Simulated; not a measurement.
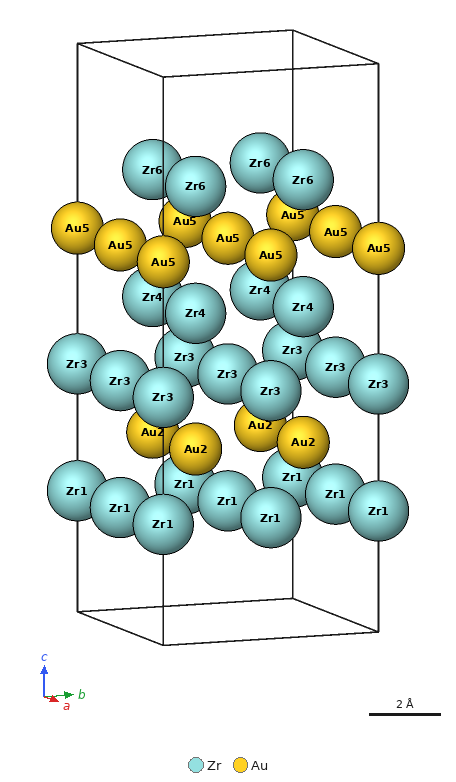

**Figure 1.** The structure as given in the input (spheres-only view of the 2 × 2 repeat of the cell, with the vacuum cut short, seen slightly off an axis; atoms are numbered from 1 in the order of the input).

**Single-point calculation, with input and output: Zr₂Au**

Zr₂Au (slab, 6 atoms in the cell), computed with DFT, revPBE, plane waves, PAW, no spin polarisation.

The structure derives from an entry of the Crystallography Open Database. Figures and captions count atoms from 1; the log counts them from 0 in places.

### Log
```
Engine: dft, aarch64-unknown-linux-gnu
Pseudopotentials: kind: paw
Pseudopotential: Zr, paw, valence charge 12, recommended cutoff 420 eV (normal), Zr.paw
Pseudopotential: Au, paw, valence charge 19, recommended cutoff 420 eV (normal), Au.paw
Functional definition: revPBE
  parameter kappa = 1.245
  parameter beta = 0.06672455060314922
  exchange = pbe_x(kappa = kappa, mu = beta*pi^2/3)
  correlation = pbe_c(beta = beta)
Crystal: 6 atoms, lattice volume = 269.185 Å³
Basis set: ecut = 420 eV, 5323 PW (Γ), exchange–correlation on 48×48×360 points (8 copies of the dense FFT grid, shifted against one another)
Bands: 52, of which v1, the nominal top of the filled ones, is band 43 counted from 1 (42 counted from 0)
Symmetry: 8 space group operations
k-points: 21 of 100
Non-local potential: Zr, projectors of the file, l = 0: 3, l = 1: 2, l = 2: 2, l = 3: 2
Non-local potential: Au, projectors of the file, l = 0: 3, l = 1: 2, l = 2: 2, l = 3: 1
PAW form: soft (Blöchl's): semilocal exchange-correlation on the pseudo side does not see the compensation charge
PAW frozen core: Zr, regenerated for the run's functional, and the local potential with it (the file was generated under x = pbe(κ = 0.804, μ = 0.2195149727645171), c = pbe(β = 0.06672455060314922))
PAW frozen core: Au, regenerated for the run's functional, and the local potential with it (the file was generated under x = pbe(κ = 0.804, μ = 0.2195149727645171), c = pbe(β = 0.06672455060314922))
PAW one-centre angular grid: Zr, 590 points (default); XC on 64 Gauss nodes
PAW one-centre angular grid: Au, 590 points (default); XC on 64 Gauss nodes
Initial density: superposition of atomic densities (neutral atoms: chi_scale 0, normalization atom), corrected by the library's trained network
Initial wavefunctions: pseudopotential atomic-orbital guess
Functional: x = revpbe(κ = 1.245, μ = 0.2195149727645171), c = pbe(β = 0.06672455060314922)
SCF iter   1: F=—  HF=-43073.178482 eV  |F-HF|=—  |Δ(HF+E_count)|=         —  Δρ=3.42e-3  dr2=6.72e-2  ethr=1.77e-3  p=0.000 e·Å  D=1.14e-9 V/Å  ΔV_dip=-0.00 eV  dr2_dipole=1.37e-10  V_vac-E_F(+/−)=3.75/3.75 eV  ⟨swp⟩=6.8  Hψ=4474  notcnv=0
efield: sawtooth ramp at fractional position 0.9800 (placed from the atoms, in the widest stretch of the axis that holds none; the zero of the levels goes with the place), width 0.0400; the density the first Hamiltonian is built on has a dipole p = 0.000 e·Å; the dipole correction subtracts the counter field D = 1.14e-9 V/Å, which shifts the + side's vacuum level by -0.00 eV against the − side's; the planar-averaged density in the ramp window peaks in size at 1.8e-4 e/Å³
preconditioner: auto → LDOS  [metal: Δε(μ)=0.013 eV  Ē_g=4.687 eV  σ=0.100 eV  W_gap=0.07  n_scr=52 (ndim 8)  ℏωp=14.0 eV  f_vac=0.454  D(μ)=8.39/eV (n_scr^D=62)  β→1.0]
SCF iter   2: F=—  HF=-43073.192387 eV  |F-HF|=—  |Δ(HF+E_count)|=   1.39e-2  Δρ=1.91e-3  dr2=2.54e-2  ethr=7.81e-5  p=-0.001 e·Å  D=-5.65e-4 V/Å  ΔV_dip=0.01 eV  dr2_dipole=8.54e-3  V_vac-E_F(+/−)=3.91/3.90 eV  ⟨swp⟩=3.3  Hψ=2507  notcnv=0
iter 3 solved again at ethr=6.09e-7 eV; its pass at ethr=2.95e-5 eV (dr2=5.24e-4 eV) is discarded
SCF iter   3: F=—  HF=-43073.189046 eV  |F-HF|=—  |Δ(HF+E_count)|=   3.34e-3  Δρ=2.98e-4  dr2=7.23e-4  ethr=6.09e-7  p=-0.000 e·Å  D=-8.95e-5 V/Å  ΔV_dip=0.00 eV  dr2_dipole=1.12e-4  V_vac-E_F(+/−)=3.83/3.83 eV  ⟨swp⟩=4.7  Hψ=4551  notcnv=0
eigensolver tolerance schedule calibrated: the retry pair's looser diagonalisation under-reported the residual by θ = 0.28 (0.16/decade); ethr = c·dr2/N_el runs at the constant in force after the calibration composes with the one it found (an armed cap, an earlier calibration), c = 3.7e-2
SCF iter   4: F=—  HF=-43073.188971 eV  |F-HF|=—  |Δ(HF+E_count)|=   7.49e-5  Δρ=2.74e-5  dr2=3.10e-6  ethr=3.13e-7  p=-0.000 e·Å  D=-1.08e-5 V/Å  ΔV_dip=0.00 eV  dr2_dipole=2.21e-7  V_vac-E_F(+/−)=3.83/3.83 eV  ⟨swp⟩=2.9  Hψ=2068  notcnv=0
SCF iter   5: F=—  HF=-43073.188971 eV  |F-HF|=—  |Δ(HF+E_count)|=   2.94e-7  Δρ=1.04e-5  dr2=8.18e-7  ethr=1.34e-9  p=0.000 e·Å  D=8.45e-6 V/Å  ΔV_dip=-0.00 eV  dr2_dipole=5.91e-10  V_vac-E_F(+/−)=3.83/3.83 eV  ⟨swp⟩=5.7  Hψ=3537  notcnv=0
SCF iter   6: F=—  HF=-43073.188971 eV  |F-HF|=—  |Δ(HF+E_count)|=   6.21e-8  Δρ=4.92e-6  dr2=2.69e-7  ethr=3.54e-10  p=0.000 e·Å  D=3.09e-7 V/Å  ΔV_dip=-0.00 eV  dr2_dipole=3.78e-9  V_vac-E_F(+/−)=3.83/3.83 eV  ⟨swp⟩=3.9  Hψ=2537  notcnv=0
SCF iter   7: F=-43073.188971 eV  HF=-43073.188971 eV  |F-HF|=1.94e-8  |Δ(HF+E_count)|=   4.60e-8  Δρ=1.67e-6  dr2=2.04e-8  ethr=1.16e-10  p=0.000 e·Å  D=8.89e-7 V/Å  ΔV_dip=-0.00 eV  dr2_dipole=6.94e-11  V_vac-E_F(+/−)=3.83/3.83 eV  ⟨swp⟩=3.0  Hψ=2147  notcnv=0
SCF 1 converged in 7 iterations: F = -43073.188971 eV  dr2 = 2.04e-8
  Residual-converged pass: ⟨swp⟩=3.6  Hψ=2354  notcnv=0  max |occ|·‖R‖ = 6.3e-6 eV (tolerance 6.7e-6 eV)  dr2=2.33e-8  dr2_onsite=7.61e-10  max |Δocc| = 2.1e-9
  greatest PAW one-centre occupation: 1.000 electrons in one spin orbital (limit 2), on the Au atom at site 1 (counted from 0), in its partial waves of l = 0
```

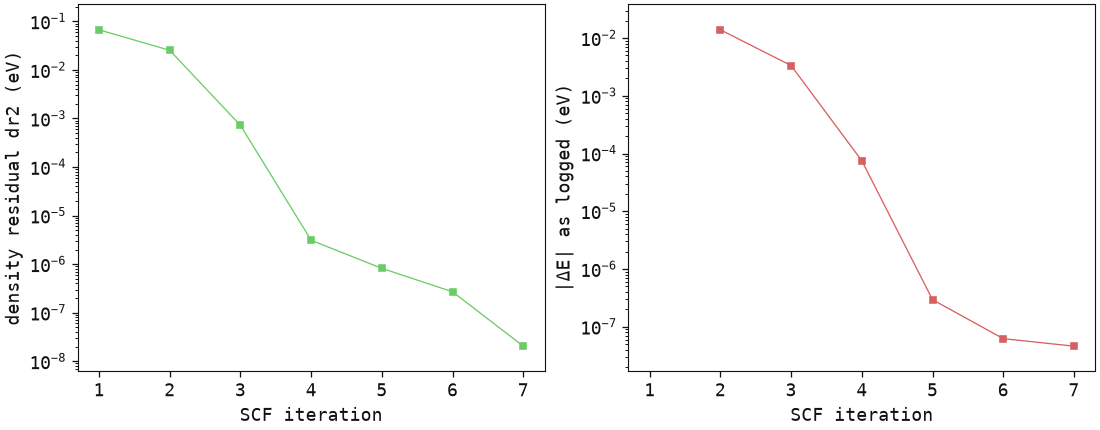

**Figure 2.** Convergence of the self-consistent field: density residual dr2 and size of the energy change against the SCF iteration. The residual falls at every step.

```
SCF converged after 7 iterations
Stability not checked: this state was not tested for a lower state beside it, because a direct minimisation reached the state, and no test of it is asked (direct_minimisation; see scf.lower_state_search)
Free energy (F): -43073.188971 eV
Harris-Foulkes:  -43073.188971 eV  (|F-HF|=1.94e-8)
Internal energy: -43073.147497 eV  (E = F + TS)
E sigma→0 (E₀):  -43073.168234 eV
Entropy (-TS):   -0.041474 eV (-6.912 meV/atom)
Fermi energy:    5.670586 eV
Dipole field:    D = -0.000007 V/Å  (p = -0.000010 e·Å, saw-weighted, corrected)
Work function:   Φ+ = 3.8286 eV   Φ− = 3.8284 eV
Levels:          The Fermi level and band energies are counted from a zero that moves with the ramp; work functions are not
--- Per-component energies (eV) ---
  E_band       = -1806.107422
  E_kinetic    = 2530.938420
  E_local      = -82018.747183  (includes V_loc(G=0)·N_el)
  E_nonlocal   = 459.574299
  E_hartree    = 39784.962103
  E_xc         = -1101.271794
  E_vxc        = -1310.407997  (∫ρ·V_xc dr)
  E_paw        = -31264.559635  (= ΣΔE_a)
  E_vpaw       = -1037.398561  (= ΣTr[D̂ρ^β])
  E_aug_tail   = 0.002965  (compensation charges beyond the density's cutoff)
  E_efield     = 0.000000  (sawtooth field / dipole correction)
  E_vefield    = 0.000000  (∫n·V_field dr)
  E_ewald      = 28536.245204
  E_core_change = -0.291876  (= ΣΔE_core)
  E_smearing   = -0.041474  (= −TS)
  E_closure    = 0.000000  (closes the sum)
  Σ components = -43073.188971   (vs F -43073.188971, Δ=0.00e0)
--- Forces (eV/Å), atoms counted from 1 ---
  atom   1  Zr    -0.00000000    -0.00000000    -0.14905976
  atom   2  Au    -0.00000000    -0.00000000    -0.00296492
  atom   3  Zr     0.00000000    -0.00000000     0.05820986
  atom   4  Zr    -0.00000000    -0.00000000    -0.05827048
  atom   5  Au     0.00000000    -0.00000000     0.00297763
  atom   6  Zr     0.00000000     0.00000000     0.14908280
  max |Σ_I F_I| component: 2.49e-5 eV/Å
--- Band table (eV; the first three rows and the last of 21) ---
  k-point 0: bands = ["-100.4795", "-100.4794", "-51.8960", "-51.8960", "-51.8941", "-51.8941", "-51.8940", "-51.8940", "-43.8382", "-43.8382", "-43.2453", "-43.1296", "-22.0030", "-22.0016", "-21.5805", "-21.5805", "-21.5805", "-21.5805", "-21.4796", "-21.1402", "-21.1402", "-21.0352", "-20.9084", "-20.9084", "-1.6586", "-1.3458", "-0.1333", "-0.1080", "0.2332", "0.2470", "1.1578", "1.1578", "1.1601", "1.1601", "1.5255", "1.5282", "1.6525", "2.3748", "4.1392", "4.8613", "4.9958", "5.1542", "5.1655", "5.8863", "5.9297", "6.2731", "6.8148", "6.8148", "7.5034", "7.5034", "8.0364", "8.0364"]
  k-point 1: bands = ["-100.4794", "-100.4794", "-51.8961", "-51.8960", "-51.8958", "-51.8958", "-51.8939", "-51.8939", "-43.8353", "-43.8353", "-43.2395", "-43.1293", "-21.9988", "-21.9976", "-21.6168", "-21.6168", "-21.5775", "-21.5775", "-21.4742", "-21.2052", "-21.1313", "-21.0084", "-20.9429", "-20.9107", "-1.4899", "-1.2031", "-0.0562", "-0.0396", "0.3110", "0.3233", "0.9247", "1.0154", "1.1488", "1.1558", "1.4498", "1.4529", "2.0252", "2.6305", "4.2592", "4.9917", "5.0591", "5.0809", "5.1840", "5.8832", "5.9523", "6.3578", "6.8203", "6.9196", "7.4601", "7.5067", "7.6050", "7.9697"]
  k-point 2: bands = ["-100.4793", "-100.4793", "-51.9014", "-51.9013", "-51.8953", "-51.8953", "-51.8935", "-51.8935", "-43.8277", "-43.8277", "-43.2234", "-43.1295", "-21.9879", "-21.9870", "-21.7107", "-21.7107", "-21.5695", "-21.5695", "-21.4674", "-21.3258", "-21.1065", "-21.0230", "-20.9884", "-20.9185", "-1.0444", "-0.8562", "0.1520", "0.2109", "0.5237", "0.5272", "0.6382", "0.7314", "1.1248", "1.1415", "1.2593", "1.2721", "2.7487", "3.2377", "4.5458", "4.7683", "5.1325", "5.3352", "5.3881", "5.8533", "5.9748", "6.5605", "6.7031", "7.1139", "7.1827", "7.2658", "7.3958", "7.4921"]
  k-point 20: bands = ["-100.4787", "-100.4786", "-51.9130", "-51.9130", "-51.9130", "-51.9130", "-51.8922", "-51.8922", "-43.7782", "-43.7782", "-43.1246", "-43.1246", "-21.9233", "-21.9233", "-21.9031", "-21.9031", "-21.9031", "-21.9031", "-21.5417", "-21.5417", "-21.1809", "-21.1809", "-21.1754", "-21.1754", "-0.1460", "-0.1459", "0.3326", "0.3326", "0.3506", "0.3506", "0.5890", "0.5890", "2.2987", "2.2987", "3.5167", "3.5167", "3.7489", "3.7489", "3.8461", "3.8461", "4.4148", "4.4148", "5.7745", "5.7745", "7.5024", "7.5024", "7.5202", "7.5202", "8.0371", "8.0371", "8.4933", "8.4934"]
```

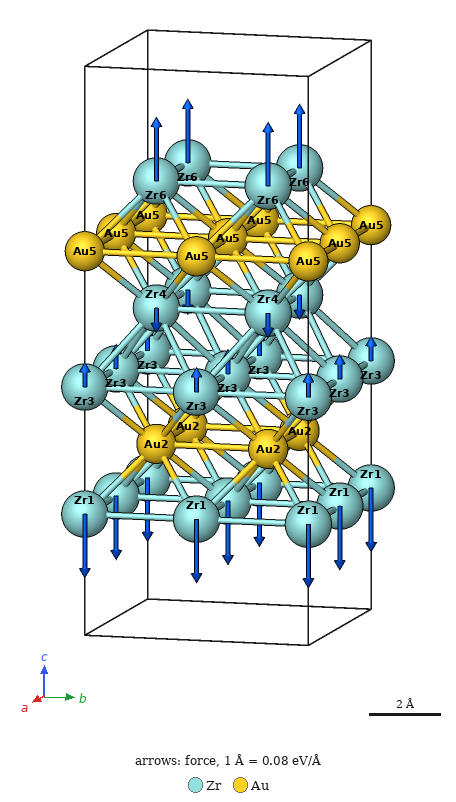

**Figure 3.** Forces on the atoms as blue arrows (ball-and-stick view of the 2 × 2 repeat of the cell, with the vacuum cut short, seen slightly off an axis; atoms are numbered from 1 in the order of the input); the smallest are left out. The largest act on Zr1, Zr6 (0.15 eV/Å); Zr3, Zr4 (0.06 eV/Å). The geometry is not a stationary point of this energy.

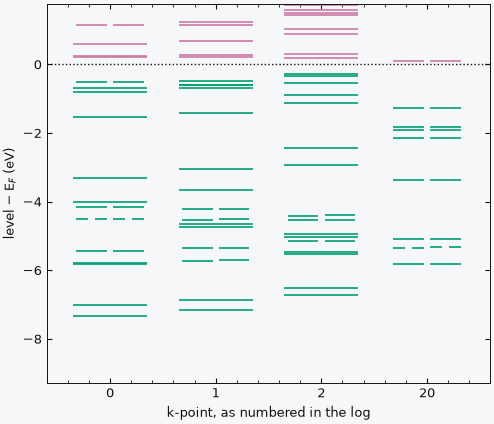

**Figure 4.** Kohn–Sham levels near the Fermi level (dotted) at the few k-points that the log prints; levels within 0.02 eV of each other stand side by side. The system is metallic on the full mesh.

This output came from the following input.

### The input
```yaml
crystal:
  lattice:
    - [3.3085393866, 0.0, 0.0]
    - [0.0, 3.3085393866, 0.0]
    - [0.0, 0.0, 24.5911301015]
  atoms:
    - { symbol: Zr, position: [0.0, 0.0, 0.3082511579] }
    - { symbol: Au, position: [0.5, 0.5, 0.3830222253] }
    - { symbol: Zr, position: [0.0, 0.0, 0.4574863459] }
    - { symbol: Zr, position: [0.5, 0.5, 0.54251365] }
    - { symbol: Au, position: [0.0, 0.0, 0.6169777765] }
    - { symbol: Zr, position: [0.5, 0.5, 0.6917488443] }
basis:
  ecutwfc: 420
kpoints:
  mp_grid: { grid: [10, 10, 1] }
hamiltonian:
  xc: revpbe
scf:
  occupations: { method: gaussian, width: 0.1 }
  algorithm: direct_min
output:
  forces: true
  eigenvalues: true
efield:
  axis: 3
  dipole_correction: true
  ramp_width: 0.04
```

Run as:
```bash
dft run input.yaml --threads 2 --pin off --max-ram 5632MiB --backend cpu --events-out ev --progress --plain --runs-dir out
```

### Summary

- outcome: converged
- electrons treated: 86
- free energy: −43073.1890 eV
- Fermi energy: 5.671 eV
- gap on the k-point mesh: none (metallic)
- largest force (length of the vector): 0.149 eV/Å
- hardware: 2 threads of Arm Neoverse V2, 24 GiB of memory available, shared host
- wall time: 56 s (CPU time 1.9 min)
- peak memory: 0.88 GiB

### Notes

Settings chosen away from the usual ones: scf.algorithm set to direct_min; hamiltonian.xc set to revpbe (from pbe). Spin–orbit coupling is left out, which matters for Au.
